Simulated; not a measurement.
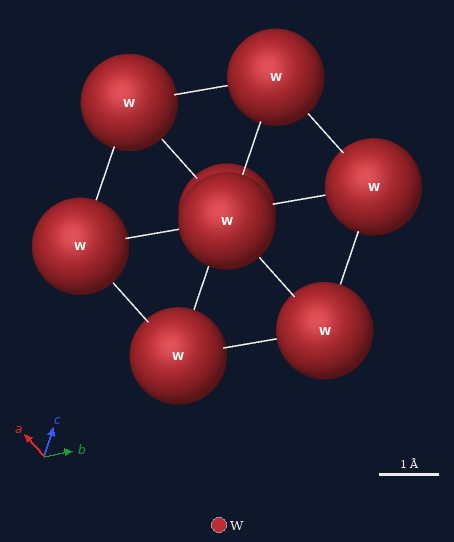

Fig. 1: The structure as given in the input (spheres-only view of the cell of the calculation, seen at an oblique angle).

**Run report: W, single-point calculation**

System: W (1 atom in the cell).
Method: DFT, LDA, plane waves, PAW, no spin polarisation.

The structure derives from a Materials Project entry.

## Input
```yaml
crystal:
  lattice:
    - [2.7157516194, 0.0, 0.0]
    - [-0.9052505398, 2.5604351815, 0.0]
    - [0.9052505398, 1.2802175907, 2.2174019119]
  atoms:
    - { symbol: W, position: [0.0, 0.0, 0.0] }
kpoints:
  mp_grid: { grid: [13, 13, 15] }
hamiltonian:
  xc: lda
scf:
  occupations: { method: gaussian, width: 0.1 }
output:
  forces: true
  eigenvalues: true
  stress: true
accuracy: low
```

Hardware: 4 threads of Intel Xeon (Granite Rapids), 192 GiB of memory available, shared host.

Launch command:
```bash
dft run input.yaml --threads 4 --pin off --max-ram 8192MiB --backend cpu --events-out ev --progress --plain --runs-dir out
```

## Log
```
Warning: crystal.symmetry: narrowed to the stabiliser of the k-point mesh — unitary ops 48 → 4; excluded 44 operations that carry a point of the 13×13×15 mesh (shift [0, 0, 0]) off the mesh (the run samples exactly the mesh kpoints.mp_grid names, as under crystal.symmetry.detect: false, and its converged state has the mesh's symmetry, not the crystal's; ε∞, the Born charges and the force constants of a linear response (`dielectric:` by the response, `phonons.method: dfpt`) are averaged over those of the crystal's operations that the state keeps within a tolerance, where `mesh_tensors`, `unaveraged_element` or `gamma_mean_max_change_ev_ang2` stands beside them; a row that `dielectric.field_direction` solves alone is averaged likewise, with nothing beside; a Γ-centred mesh of equal divisions is mapped onto itself by every operation and keeps the whole group, as does a half-shifted one under kpoints.further_shifts: images)
Engine: dft, x86_64-unknown-linux-gnu
Pseudopotentials: kind: paw
Pseudopotential: W, paw, valence charge 14, recommended cutoff 420 eV (normal), W.paw
Functional definition: SPW92
  exchange = slater_x
  correlation = pw_c
Crystal: 1 atoms, lattice volume = 15.419 Å³
Basis set: ecut = 420 eV, 321 PW (Γ)
Bands: 11, of which v1, the nominal top of the filled ones, is band 7 counted from 1 (6 counted from 0)
Symmetry: 4 space group operations
k-points: 686 of 2535
Non-local potential: W, projectors of the file, l = 0: 3, l = 1: 2, l = 2: 2, l = 3: 1
PAW form: soft (Blöchl's): semilocal exchange-correlation on the pseudo side does not see the compensation charge
PAW frozen core: W, regenerated for the run's functional, and the local potential with it (the file was generated under x = pbe(κ = 0.804, μ = 0.2195149727645171), c = pbe(β = 0.06672455060314922))
PAW one-centre angular grid: W, 590 points (default); XC on 64 Gauss nodes
Initial density: superposition of atomic densities (neutral atoms: chi_scale 0, normalization atom), corrected by the library's trained network
Initial wavefunctions: pseudopotential atomic-orbital guess
Functional: x = slater, c = lda
SCF iter   1: F=—  HF=-10129.855740 eV  |F-HF|=—  |Δ(HF+E_count)|=         —  Δρ=4.67e-3  dr2=2.12e-3  ethr=1.77e-3  ⟨swp⟩=5.0  Hψ=39570  notcnv=0
preconditioner: auto → none  [metal: Δε(μ)=0.020 eV  Ē_g=9.277 eV  σ=0.100 eV  W_gap=0.11  n_scr=0 (ndim 8)  ℏωp=23.2 eV  f_vac=0.000  D(μ)=0.29/eV (n_scr^D=0)]
SCF iter   2: F=—  HF=-10129.854856 eV  |F-HF|=—  |Δ(HF+E_count)|=   8.83e-4  Δρ=2.05e-3  dr2=2.29e-4  ethr=1.52e-5  ⟨swp⟩=1.9  Hψ=14297  notcnv=0
SCF iter   3: F=—  HF=-10129.854869 eV  |F-HF|=—  |Δ(HF+E_count)|=   1.27e-5  Δρ=4.97e-4  dr2=9.01e-6  ethr=1.64e-6  ⟨swp⟩=2.2  Hψ=9862  notcnv=0
SCF iter   4: F=—  HF=-10129.854871 eV  |F-HF|=—  |Δ(HF+E_count)|=   1.60e-6  Δρ=4.47e-5  dr2=2.54e-7  ethr=6.43e-8  ⟨swp⟩=2.3  Hψ=11295  notcnv=0
iter 5 did not close the SCF: its close was put off for the readings that it lacked (scf_convergence_deferred on its scf_iter line)
SCF iter   5: F=-10129.854871 eV  HF=-10129.854871 eV  |F-HF|=1.03e-9  |Δ(HF+E_count)|=   1.26e-7  Δρ=6.34e-6  dr2=1.81e-9  ethr=1.82e-9  ⟨swp⟩=2.0  Hψ=11072  notcnv=0
SCF iter   6: F=-10129.854871 eV  HF=-10129.854871 eV  |F-HF|=2.55e-11  |Δ(HF+E_count)|=  4.67e-10  Δρ=4.89e-7  dr2=2.67e-11  ethr=1.29e-11  ⟨swp⟩=1.3  Hψ=23869  notcnv=0
SCF 1 converged in 6 iterations: F = -10129.854871 eV  dr2 = 2.67e-11
  greatest PAW one-centre occupation: 1.000 electrons in one spin orbital (limit 2), on the W atom at site 0 (counted from 0), in its partial waves of l = 0
```

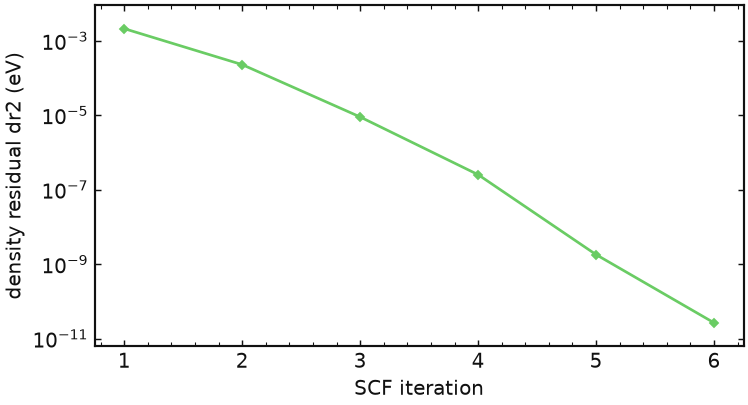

Fig. 2: Convergence of the self-consistent field: density residual dr2 against the SCF iteration. The residual falls at every step.

```
SCF converged after 6 iterations
Free energy (F): -10129.854871 eV
Harris-Foulkes:  -10129.854871 eV  (|F-HF|=2.55e-11)
Internal energy: -10129.853460 eV  (E = F + TS)
E sigma→0 (E₀):  -10129.854165 eV
Entropy (-TS):   -0.001410 eV (-1.410 meV/atom)
Fermi energy:    22.955582 eV
--- Per-component energies (eV) ---
  E_band       = -76.508363
  E_kinetic    = 452.011558
  E_local      = -585.973974  (includes V_loc(G=0)·N_el)
  E_nonlocal   = 6.321276
  E_hartree    = 210.551990
  E_xc         = -265.650047
  E_vxc        = -239.714530  (∫ρ·V_xc dr)
  E_paw        = -8309.719872  (= ΣΔE_a)
  E_vpaw       = -130.256482  (= ΣTr[D̂ρ^β])
  E_aug_tail   = -0.000070  (compensation charges beyond the density's cutoff)
  E_ewald      = -1637.677475
  E_core_change = 0.283153  (= ΣΔE_core)
  E_smearing   = -0.001410  (= −TS)
  E_closure    = 0.000000  (closes the sum)
  Σ components = -10129.854871   (vs F -10129.854871, Δ=0.00e0)
--- Forces (eV/Å), atoms counted from 1 ---
  atom   1  W      0.00000000    -0.00000000     0.00000000
  max |Σ_I F_I| component: 1.85e-32 eV/Å
--- Stress (GPa, compression-positive) ---
       -0.802075       0.353302       0.137392
        0.353302      -0.552253       0.194301
        0.137392       0.194301       0.843229
  P = ⅓ Tr σ = -0.1704 GPa (-1.704 kbar)
--- Band table (eV; the first three rows and the last of 686) ---
  k-point 0: bands = ["-51.0961", "-14.6334", "-14.6325", "-14.6296", "13.2386", "21.6614", "21.6633", "21.6650", "25.2204", "25.2211", "37.6514"]
  k-point 1: bands = ["-51.0896", "-14.6965", "-14.6529", "-14.6338", "13.4619", "21.5270", "21.6342", "21.8816", "25.0074", "25.2237", "37.8402"]
  k-point 2: bands = ["-51.0710", "-14.8822", "-14.7109", "-14.6349", "14.0930", "21.1682", "21.4938", "22.5215", "24.6221", "25.2461", "38.2705"]
  k-point 685: bands = ["-50.8323", "-15.6219", "-15.6092", "-15.6080", "16.9778", "17.0190", "27.7106", "27.7138", "28.1845", "31.0895", "32.2612"]
```

## Key numbers

- outcome: converged
- space group (tolerance 0.01 Å): Im-3m (229)
- electrons treated: 14
- free energy: −10129.8549 eV
- Fermi energy: 22.956 eV
- gap on the k-point mesh: none (metallic)
- pressure: −0.17 GPa
- largest force (length of the vector): under 0.001 eV/Å
- wall time: 1 s (CPU time 3 s)
- peak memory: 0.44 GiB

Settings chosen away from the usual ones: accuracy set to low; basis.ecutwfc removed. These settings are looser than, or depart from, a standard set-up, so the numbers are not reference values for this system. The program warns: the k-point mesh lowers the symmetry that the run can use. The input asks for low accuracy. Spin–orbit coupling is left out, which matters for W.
